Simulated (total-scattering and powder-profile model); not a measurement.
# When intensities mislead: texture in Na₂FeO₄

Na₂FeO₄ in the orthorhombic space group Cmcm, a = 5.890 Å, b = 9.346 Å and c = 7.225 Å (computed by DFT). The lines were simulated for X-rays of 0.4592 Å, once for crystallites that point in all directions alike and once for a sample with a preferred orientation. Lines that stand closer than their width are drawn as one, and each pattern is scaled to its own strongest.

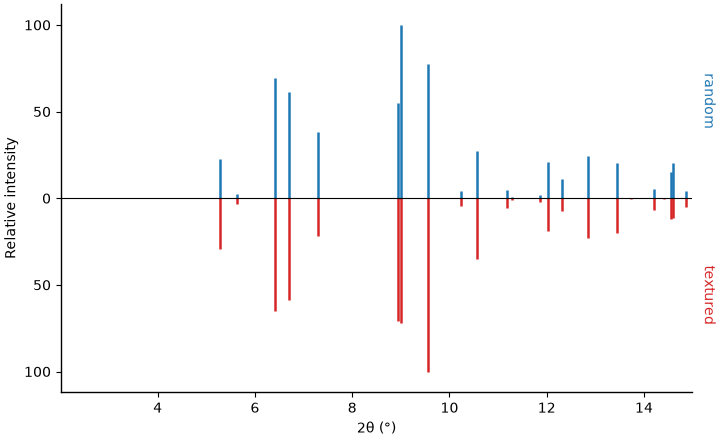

(112) at 9.0° changes most, from 100 % to 72 % of the strongest peak. The texture follows the March–Dollase function with parameter 1.2, over 1: crystallites lie mostly with (001) planes standing on the sample's surface, as needles do, and reflections of planes near to (001) lose. Whether Na₂FeO₄ takes this structure at room conditions isn't tested here.
